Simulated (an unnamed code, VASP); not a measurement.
# Cross-check of GaN between VASP and the unnamed code

Wanted: the spread between two codes on one cell, functional and k mesh. The cell comes out of the VASP series on this material, whose earlier steps may have relaxed, scaled or displaced it; both programs get it as it stands.

Main program and level: unnamed code; plane waves, with VASP 6.6.1 beside it; relaxation of cell and atoms at PBEsol and relaxation of cell and atoms at HSE06.

## Step 1: Starting point

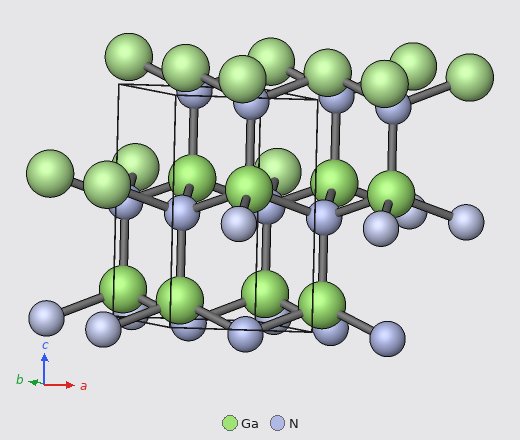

Start, viewed slightly off an axis; gallium green, nitrogen light blue. 2×2×1 cells are drawn. Some periodic images of atoms are drawn too.

Coordinates:

```cif
data_structure
_symmetry_space_group_name_H-M 'P 1'
_symmetry_Int_Tables_number 1
_cell_length_a 3.1809
_cell_length_b 3.1809
_cell_length_c 5.1813
_cell_angle_alpha 90.000
_cell_angle_beta 90.000
_cell_angle_gamma 120.000
_cell_volume 45.40
loop_
_atom_site_label
_atom_site_type_symbol
_atom_site_fract_x
_atom_site_fract_y
_atom_site_fract_z
_atom_site_occupancy
Ga1 Ga 0.33333 0.66667 0.09165 1
Ga2 Ga 0.66667 0.33333 0.59165 1
N3 N 0.33333 0.66667 0.46835 1
N4 N 0.66667 0.33333 0.96835 1
```

## Step 2: VASP: relaxation of cell and atoms, PBEsol

The relaxed volume is the usual yardstick between codes: its relative difference is about their pressure difference at one cell divided by the bulk modulus.

Lines of VASP's logs that name or quote its potential files are left out.

INCAR

```
SYSTEM = GaN
PREC = Accurate
ENCUT = 520
EDIFF = 1E-06
NELM = 100
ISMEAR = 0
SIGMA = 0.03
LREAL = .FALSE.
ALGO = Normal
GGA = PS
NBANDS = 24
LORBIT = 11
LWAVE = .FALSE.
LCHARG = .FALSE.
KPAR = 8
IBRION = 2
NSW = 50
ISIF = 3
EDIFFG = -0.006
```

POSCAR

```
GaN
1.0
    3.1809192670      0.0000000000      0.0000000000
   -1.5904596335      2.7547568926      0.0000000000
    0.0000000000      0.0000000000      5.1812847602
Ga N
2 2
Direct
    0.3333333333      0.6666666667      0.0916471313
    0.6666666667      0.3333333333      0.5916471313
    0.3333333333      0.6666666667      0.4683528687
    0.6666666667      0.3333333333      0.9683528687
```

KPOINTS

```
Automatic mesh
0
Gamma
8 8 4
0 0 0
```

PAW data sets: Ga_d and N (PBE family, release 64).

Started as:

```sh
> mpirun -np 8 vasp_std
```

Numbers of over 12 decimals in the logs are rounded to 6 here.

What it wrote:

```text
[banner, memory and clock lines left out]
running    8 mpi-ranks, on    1 nodes
 distrk:  each k-point on    1 cores,    8 groups
 distr:  one band on    1 cores,    1 groups

 POSCAR found type information on POSCAR GaN
 POSCAR found :  2 types and       4 ions
|                                                                             |
|           W    W    AA    RRRRR   N    N  II  N    N   GGGG   !!!           |
|           W    W   A  A   R    R  NN   N  II  NN   N  G    G  !!!           |
|           W    W  A    A  R    R  N N  N  II  N N  N  G       !!!           |
|           W WW W  AAAAAA  RRRRR   N  N N  II  N  N N  G  GGG   !            |
|           WW  WW  A    A  R   R   N   NN  II  N   NN  G    G                |
|           W    W  A    A  R    R  N    N  II  N    N   GGGG   !!!           |
|                                                                             |
|     For optimal performance we recommend to set                             |
|       NCORE = 2 up to number-of-cores-per-socket                            |
|     NCORE specifies how many cores store one orbital (NPAR=cpu/NCORE).      |
|     This setting can greatly improve the performance of VASP for DFT.       |
|     The default, NCORE=1 might be grossly inefficient on modern             |
|     multi-core architectures or massively parallel machines. Do your        |
|     Unfortunately you need to use the default for GW and RPA                |
|     calculations (for HF NCORE is supported but not extensively tested      |
|     yet).                                                                   |
|                                                                             |

|                                                                             |
|               ----> ADVICE to this user running VASP <----                  |
|                                                                             |
|     You enforced a specific xc type in the INCAR file but a different       |
|     [... a line on the potential file left out ...]
|     I HOPE YOU KNOW WHAT YOU ARE DOING!                                     |
|                                                                             |

 LDA part: xc-table for (Slater+PW92), standard interpolation
 POSCAR, INCAR and KPOINTS ok, starting setup
 FFT: planning ... GRIDC
 FFT: planning ... GRID_SOFT
 FFT: planning ... GRID
 WAVECAR not read
 entering main loop
       N       E                     dE             d eps       ncg     rms          rms(c)
DAV:   1     0.271596047880E+03    0.27160E+03   -0.17964E+04  1568   0.279E+03
DAV:   2     0.269593348079E+01   -0.26890E+03   -0.25780E+03  1608   0.512E+02
DAV:   3    -0.289118125690E+02   -0.31608E+02   -0.31323E+02  1696   0.143E+02
DAV:   4    -0.299051687763E+02   -0.99336E+00   -0.99130E+00  1928   0.283E+01
DAV:   5    -0.299192709801E+02   -0.14102E-01   -0.14101E-01  1624   0.298E+00    0.102E+01
DAV:   6    -0.262491735168E+02    0.36701E+01   -0.10985E+01  2496   0.527E+01    0.307E+00
DAV:   7    -0.263167258326E+02   -0.67552E-01   -0.14259E+00  1496   0.899E+00    0.264E+00
DAV:   8    -0.262938351894E+02    0.22891E-01   -0.23398E-01  2504   0.644E+00    0.984E-01
DAV:   9    -0.262712030695E+02    0.22632E-01   -0.88179E-02  2416   0.487E+00    0.305E-01
DAV:  10    -0.262719970658E+02   -0.79400E-03   -0.47350E-03  1712   0.659E-01    0.850E-02
DAV:  11    -0.262718109048E+02    0.18616E-03   -0.11992E-03  2296   0.628E-01    0.314E-02
DAV:  12    -0.262718226483E+02   -0.11744E-04   -0.12778E-04  1520   0.810E-02    0.337E-02
DAV:  13    -0.262718205361E+02    0.21122E-05   -0.45819E-05  2208   0.785E-02    0.160E-02
DAV:  14    -0.262718205549E+02   -0.18803E-07   -0.67139E-06  1552   0.202E-02
   1 F= -.26271821E+02 E0= -.26271821E+02  d E =-.262718E+02
 curvature:   0.00 expect dE= 0.000E+00 dE for cont linesearch  0.000E+00
 trial: gam= 0.00000 g(F)=  0.129E-05 g(S)=  0.645E-05 ort = 0.000E+00 (trialstep = 0.100E+01)
 search vector abs. value=  0.774E-05
 reached required accuracy - stopping structural energy minimisation
```

From OUTCAR (step 2):

```text
ion  position               nearest neighbor table
   1  0.333  0.667  0.092-   4 1.94   4 1.94   4 1.94   3 1.95
   2  0.667  0.333  0.592-   3 1.94   3 1.94   3 1.94   4 1.95
   3  0.333  0.667  0.468-   2 1.94   2 1.94   2 1.94   1 1.95
   4  0.667  0.333  0.968-   1 1.94   1 1.94   1 1.94   2 1.95

  LATTYP: Found a hexagonal cell.
 ALAT       =     3.1809192670
 C/A-ratio  =     1.6288639620

 Subroutine GETGRP returns: Found 12 space group operations
 (whereof  6 operations were pure point group operations)

The static configuration has the point symmetry C_3v.
 The point group associated with its full space group is C_6v.

 Found     30 irreducible k-points:

   k-points           NKPTS =     30   k-points in BZ     NKDIM =     30   number of bands    NBANDS=     24

   dimension x,y,z NGX =    24 NGY =   24 NGZ =   40
   dimension x,y,z NGXF=    48 NGYF=   48 NGZF=   80

   ENCUT  =  520.0 eV  38.22 Ry    6.18 a.u.   5.91  5.91  9.63*2*pi/ulx,y,z

   NELECT =      36.0000    total number of electrons

 k-points in reciprocal lattice and weights: Automatic mesh
   0.00000000  0.00000000  0.00000000       0.004
   0.12500000 -0.00000000  0.00000000       0.023
   0.25000000 -0.00000000  0.00000000       0.023
   0.37500000 -0.00000000  0.00000000       0.023
   0.50000000 -0.00000000  0.00000000       0.012
   0.12500000  0.12500000  0.00000000       0.023
   0.25000000  0.12500000  0.00000000       0.047
   0.37500000  0.12500000  0.00000000       0.047
   0.25000000  0.25000000  0.00000000       0.023
[...]
0.25000000  0.25000000  0.50000000       0.023
   0.37500000  0.25000000  0.50000000       0.023

 average (electrostatic) potential at core
       1 -63.2404       2 -63.2404       3 -62.0882       4 -62.0882

 E-fermi :   5.4323

 k-point     1 :       0.0000    0.0000    0.0000
  band No.  band energies     occupation
    ...
     14       4.2011      2.00000
     15       4.2011      2.00000
     16       5.2111      2.00000
     17       5.2529      2.00000
     18       5.2529      2.00000
     19       7.1621      0.00000
     20       9.4761      0.00000
     21      14.3832      0.00000
     22      15.0848      0.00000
     23      15.0848      0.00000
    ...

 k-point     2 :       0.1250   -0.0000    0.0000
  band No.  band energies     occupation
    ...
     14       3.1262      2.00000
     15       3.8857      2.00000
     16       4.0874      2.00000
     17       5.0519      2.00000
     18       5.1111      2.00000
     19       8.2068      0.00000
     20      10.3462      0.00000
     21      13.8096      0.00000
     22      14.3125      0.00000
     23      15.4703      0.00000
    ...

 k-point     3 :       0.2500   -0.0000    0.0000
  band No.  band energies     occupation
    ...
     14       1.1905      2.00000
     15       2.3609      2.00000
     16       3.2337      2.00000
     17       4.5268      2.00000
     18       4.7462      2.00000
     19       9.5164      0.00000
     20      11.1422      0.00000
     21      12.5522      0.00000
     22      13.7167      0.00000
     23      15.3538      0.00000
    ...

  Total        0.0002729      0.0002729      0.0231285      0.0000000      0.0000000      0.0000000
  in kB        0.0096311      0.0096311      0.8161766      0.0000000      0.0000000      0.0000000
  external PRESSURE =       0.2784796 kB  Pullay stress =       0.0000000 kB

  energy-cutoff  :      520.00
  volume of cell :       45.40
      direct lattice vectors                 reciprocal lattice vectors
     3.180919267  0.000000000  0.000000000     0.314374530  0.181504220  0.000000000
    -1.590459634  2.754756893  0.000000000     0.000000000  0.363008439  0.000000000
     0.000000000  0.000000000  5.181284760     0.000000000  0.000000000  0.193002324

 POSITION                                       TOTAL-FORCE (eV/Angst)
 -----------------------------------------------------------------------------------
     -0.00000      1.83650      0.47485         0.000000     -0.000000      0.002585
      1.59046      0.91825      3.06549        -0.000000     -0.000000      0.002585
     -0.00000      1.83650      2.42667        -0.000000      0.000000     -0.002585
      1.59046      0.91825      5.01731         0.000000     -0.000000     -0.002585
 -----------------------------------------------------------------------------------
    total drift:                               -0.000001     -0.000002      0.000896

  FREE ENERGIE OF THE ION-ELECTRON SYSTEM (eV)
  ---------------------------------------------------
  free  energy   TOTEN  =       -26.2718205549 eV

  energy  without entropy=      -26.2718205549  energy(sigma->0) =      -26.27182055

 reached required accuracy - stopping structural energy minimisation

 total charge
# of ion       s       p       d       tot
------------------------------------------
    1        0.790   0.911  10.185  11.886
    2        0.790   0.911  10.185  11.886
    3        1.217   2.513   0.000   3.730
    4        1.217   2.513   0.000   3.730
--------------------------------------------------
tot          4.014   6.848  20.369  31.231

[... 3 further parts left out ...]
```

## Step 3: unnamed code: relaxation of cell and atoms, PBEsol

The unnamed code runs on its default PAW (the set named soft_2) files.

The same cell, functional, mesh and smearing now go to the unnamed code, which takes its cutoff from its data sets.

input.yaml

```yaml
crystal:
  lattice:
    - [3.180919267, 0.0, 0.0]
    - [-1.5904596335, 2.7547568926, 0.0]
    - [0.0, 0.0, 5.1812847602]
  atoms:
    - { symbol: Ga, position: [0.3333333333, 0.6666666667, 0.0916471313] }
    - { symbol: Ga, position: [0.6666666667, 0.3333333333, 0.5916471313] }
    - { symbol: "N", position: [0.3333333333, 0.6666666667, 0.4683528687] }
    - { symbol: "N", position: [0.6666666667, 0.3333333333, 0.9683528687] }
hamiltonian:
  xc: pbesol
  pseudopotentials: { kind: paw }
kpoints:
  mp_grid: { grid: [8, 8, 4] }
scf:
  occupations: { method: gaussian, width: 0.03 }
relax:
  f_tol: 0.01
  max_steps: 60
  cell: { stress_tol: 0.05 }
output:
  forces: true
  stress: true
  write_density: true
  write_potential: true
  elf: true
  volumetric_format: npy
```

Started as:

```sh
> dft run input.yaml --threads 4 --pin off --max-ram 9216MiB --backend cpu --events-out ev --progress --plain --runs-dir out
```

What it wrote:

```text
Engine: dft, x86_64-unknown-linux-gnu
Pseudopotentials: kind: paw
Pseudopotential: Ga, paw, valence charge 13, recommended cutoff 420 eV (normal), Ga.paw
Pseudopotential: N, paw, valence charge 5, recommended cutoff 420 eV (normal), N.paw
Functional definition: PBEsol
  exchange = pbesol_x
  correlation = pbesol_c
Crystal: 4 atoms, lattice volume = 45.402 Å³
Basis set: ecut = 420 eV, 893 PW (Γ), exchange–correlation on 48×48×72 points (8 copies of the dense FFT grid, shifted against one another)
Bands: 22, of which v1, the nominal top of the filled ones, is band 18 counted from 1 (17 counted from 0)
Symmetry: 12 space group operations
Space group: P63mc (ITA 186), of the structure as read, at distance tolerance 3.6e-5 Å
k-points: 30 of 256 (time reversal used)
Non-local potential: Ga, projectors of the file, l = 0: 2, l = 1: 2, l = 2: 3, l = 3: 1
Non-local potential: N, projectors of the file, l = 0: 2, l = 1: 2, l = 2: 1
PAW form: soft (Blöchl's): semilocal exchange-correlation on the pseudo side does not see the compensation charge
PAW frozen core: Ga, regenerated for the run's functional, and the local potential with it (the file was generated under x = pbe(κ = 0.804, μ = 0.219515), c = pbe(β = 0.066725))
PAW frozen core: N, regenerated for the run's functional, and the local potential with it (the file was generated under x = pbe(κ = 0.804, μ = 0.219515), c = pbe(β = 0.066725))
PAW one-centre angular grid: Ga, 590 points (default); XC on 64 Gauss nodes
PAW one-centre angular grid: N, 110 points (default); XC on 64 Gauss nodes
Initial density: superposition of atomic densities (neutral atoms: chi_scale 0, normalization atom), corrected by the library's trained network
Initial wavefunctions: pseudopotential atomic-orbital guess
Functional: x = pbesol(κ = 0.804, μ = 0.123457), c = pbesol(β = 0.046)
SCF iter   1: F=—  HF=-8245.713718 eV  |F-HF|=—  |Δ(HF+E_count)|=         —  Δρ=1.27e-2  dr2=7.06e-2  ethr=1.77e-3  ⟨swp⟩=5.4  Hψ=2639  notcnv=0
preconditioner: auto → Resta (q_TF=auto, 2.625 Å⁻¹)  ε∞=5.0  [insulator: Δε(μ)=1.795 eV  Ē_g=16.511 eV  σ=0.030 eV  W_gap=1.00  n_scr=22 (ndim 8)  ℏωp=33.1 eV  f_vac=0.009  D(μ)=0.00/eV (n_scr^D=0)  ε∞_Penn≈5.0]
SCF iter   2: F=—  HF=-8245.693807 eV  |F-HF|=—  |Δ(HF+E_count)|=   1.99e-2  Δρ=1.89e-3  dr2=1.64e-3  ethr=1.96e-4  ⟨swp⟩=2.1  Hψ=1135  notcnv=0
SCF iter   3: F=—  HF=-8245.693601 eV  |F-HF|=—  |Δ(HF+E_count)|=   2.06e-4  Δρ=8.83e-4  dr2=2.65e-4  ethr=4.56e-6  ⟨swp⟩=2.2  Hψ=854  notcnv=0
SCF iter   4: F=—  HF=-8245.693622 eV  |F-HF|=—  |Δ(HF+E_count)|=   2.07e-5  Δρ=1.62e-4  dr2=1.31e-5  ethr=7.35e-7  ⟨swp⟩=2.0  Hψ=1200  notcnv=0
SCF iter   5: F=—  HF=-8245.693610 eV  |F-HF|=—  |Δ(HF+E_count)|=   1.18e-5  Δρ=1.06e-4  dr2=3.24e-6  ethr=3.65e-8  ⟨swp⟩=2.0  Hψ=1196  notcnv=0
SCF iter   6: F=—  HF=-8245.693612 eV  |F-HF|=—  |Δ(HF+E_count)|=   2.08e-6  Δρ=1.93e-5  dr2=1.21e-7  ethr=8.99e-9  ⟨swp⟩=2.7  Hψ=1194  notcnv=0
SCF iter   7: F=-8245.693612 eV  HF=-8245.693612 eV  |F-HF|=4.88e-9  |Δ(HF+E_count)|=   7.05e-8  Δρ=3.08e-6  dr2=4.06e-9  ethr=2.78e-10  ⟨swp⟩=7.0  Hψ=3724  notcnv=0
SCF 1 converged in 7 iterations: F = -8245.693612 eV  dr2 = 4.06e-9
  greatest PAW one-centre occupation: 0.995 electrons in one spin orbital (limit 2), on the Ga atom at site 0 (counted from 0), in its partial waves of l = 2
relax step   1: F+E_penalty+E_count = -8245.69361193 eV  Δ(F+E_penalty+E_count) = +0.000e0 eV  max|allowed force component| = 3.388e-3 eV/Å  Δτ_max = 0.0000 Å  P = +0.343 GPa  Ω = 45.402 Å³  (7 SCF iters, dr2 threshold 1.00e-7 eV, accepted)
[...]
relax step   2: F+E_penalty+E_count = -8245.69352530 eV  Δ(F+E_penalty+E_count) = +8.663e-5 eV  max|allowed force component| = 1.991e-3 eV/Å  Δτ_max = 0.0002 Å  P = +0.134 GPa  Ω = 45.451 Å³  energy of the carried Pulay correction = -1.611e-4 eV  (3 SCF iters, dr2 threshold 3.36e-7 eV, accepted)
[...]
relax step   3: F+E_penalty+E_count = -8245.69343483 eV  Δ(F+E_penalty+E_count) = +9.046e-5 eV  max|allowed force component| = 3.793e-4 eV/Å  Δτ_max = 0.0000 Å  P = -0.001 GPa  Ω = 45.482 Å³  energy of the carried Pulay correction = -2.651e-4 eV  (4 SCF iters, dr2 threshold 5.14e-8 eV, accepted)
[...]
relax step   4: F+E_penalty+E_count = -8245.69365924 eV  Δ(F+E_penalty+E_count) = -2.244e-4 eV  max|allowed force component| = 4.069e-4 eV/Å  Δτ_max = 0.0000 Å  P = +0.007 GPa  Ω = 45.482 Å³  stress off target by 8.74e-3 GPa  SCF on the basis re-selected at this cell (its energy is not comparable with the rows above)  (6 SCF iters)
basis re-selected at this cell: Δ(F+E_penalty+E_count) = -2.244e-4 eV, ΔP = +0.008 GPa vs the last step (what re-selecting the basis moved, of the pressure what is left beyond the Pulay correction that the steps carried, after the strain that the cell walked since its last selection, with what the two solves' SCF thresholds leave and, on support functions, any second-order correction that the steps lacked; it is no m [...]
SCF converged after 6 iterations
Free energy (F): -8245.693659 eV
Harris-Foulkes:  -8245.693659 eV  (|F-HF|=1.82e-12)
Internal energy: -8245.693659 eV  (E = F + TS)
E sigma→0 (E₀):  -8245.693659 eV
Fermi energy:    10.562968 eV
--- Per-component energies (eV) ---
  E_band       = -13.084559
  E_kinetic    = 493.548254
  E_local      = -3897.243570  (includes V_loc(G=0)·N_el)
  E_nonlocal   = 951.069332
  E_hartree    = 1790.869678
  E_xc         = -255.412453
  E_vxc        = -267.771840  (∫ρ·V_xc dr)
  E_paw        = -4152.071898  (= ΣΔE_a)
  E_vpaw       = -874.426272  (= ΣTr[D̂ρ^β])
  E_aug_tail   = 0.000111  (compensation charges beyond the density's cutoff)
  E_ewald      = -3178.235267
  E_core_change = 1.782153  (= ΣΔE_core)
  E_smearing   = -0.000000  (= −TS)
  E_closure    = 0.000000  (closes the sum)
  Σ components = -8245.693659   (vs F -8245.693659, Δ=0.00e0)
--- Forces (eV/Å), atoms counted from 1 ---
  atom   1  Ga    -0.00000000     0.00000000     0.00040706
  atom   2  Ga    -0.00000000    -0.00000000     0.00040706
  atom   3  N      0.00000000     0.00000000    -0.00040680
  atom   4  N     -0.00000000    -0.00000000    -0.00040680
  max |Σ_I F_I| component: 5.22e-7 eV/Å
--- Stress (GPa, compression-positive) ---
        0.005764      -0.000000      -0.000000
       -0.000000       0.005764      -0.000000
       -0.000000      -0.000000       0.008738
  P = ⅓ Tr σ = 0.0068 GPa (0.068 kbar)
--- Band table (eV; the first three rows and the last of 30) ---
  k-point 0: bands = [... 14 lower, 8.5771, 9.5810, 9.6249, 9.6249, 11.5007, 13.8265, 18.7321, 19.4415]
  k-point 1: bands = [... 14 lower, 8.7232, 8.7232, 9.4646, 9.4646, 12.7051, 13.9341, 18.3404, 19.0662]
  k-point 2: bands = [... 14 lower, 9.0875, 9.0875, 9.0875, 9.0875, 13.8309, 13.8309, 18.0042, 18.0042]
  k-point 29: bands = [... 14 lower, 5.6460, 5.6460, 8.0911, 8.0911, 15.5768, 15.5768, 17.2460, 17.2460]
--- Relaxed structure (3 steps of the walk, 3 accepted, 1 SCFs on fresh bases) ---
  F+E_penalty+E_count = -8245.69365924 eV   max|allowed force component| = 4.069e-4 eV/Å   (the final SCF, on the basis selected at the relaxed cell)
  cell:  # Å, volume = 45.4823 Å³
    - [3.182585, 0, 5.848139340751783e-19]
    - [-1.591292, 2.756199, -2.9240696703758953e-19]
    - [9.525823417201139e-19, 0.0, 5.185031]
  atoms:
    - { symbol: Ga, position: [0.333333, 0.666667, 0.091686] }
    - { symbol: Ga, position: [0.666667, 0.333333, 0.591686] }
    - { symbol: N, position: [0.333333, 0.666667, 0.468314] }
    - { symbol: N, position: [0.666667, 0.333333, 0.968314] }
```

Wall time 1.7 s (4 threads of Intel Xeon 6975P-C (Granite Rapids), shared host); peak memory 0.43 GiB; 5.5 s of CPU time.

## Step 4: Side by side

Known differences besides the PAW data sets themselves: both relaxations stop at a tolerance, which leaves soft axes loose, and VASP keeps its plane-wave basis; the cutoff is 420 eV in the unnamed code and 520 eV in VASP; the unnamed code makes its cores anew for this functional, VASP keeps those of its PBE data sets; VASP leaves aspherical gradient terms in its spheres out (LASPH is not set), the unnamed code keeps them; the unnamed code adds a Pulay correction to the stress that steers its cell, VASP none. Total energies have different zeros and are not compared.

Both answers:

```tsv
quantity	unnamed code	VASP	difference
volume (Å³)	45.48	45.40	+0.18 %
edge a after relaxation, in the typed setting (Å)	3.183	3.181	+0.05 %
edge c after relaxation, in the typed setting (Å)	5.185	5.181	+0.07 %
```

The walks stopped with 0.01 GPa left in the unnamed code and 0.03 GPa in VASP; each walk ends within a tolerance, so the volume difference is uncertain by about these residues over the bulk modulus, most in soft cells.

[end of part 1 of 2]

[Lines on the potential files, build, host, timing and source positions are cut from VASP's logs without a mark.]

[Logs are printed without paths, hosts, clocks, repeated set-up lines and the standing remarks that a program may print on its own settings, such as how far it seeks lower states.]

[Hosts, paths, dates, database ids (printed as entryN), source tags and the programs' standing remarks are cut or masked in the printed files.]
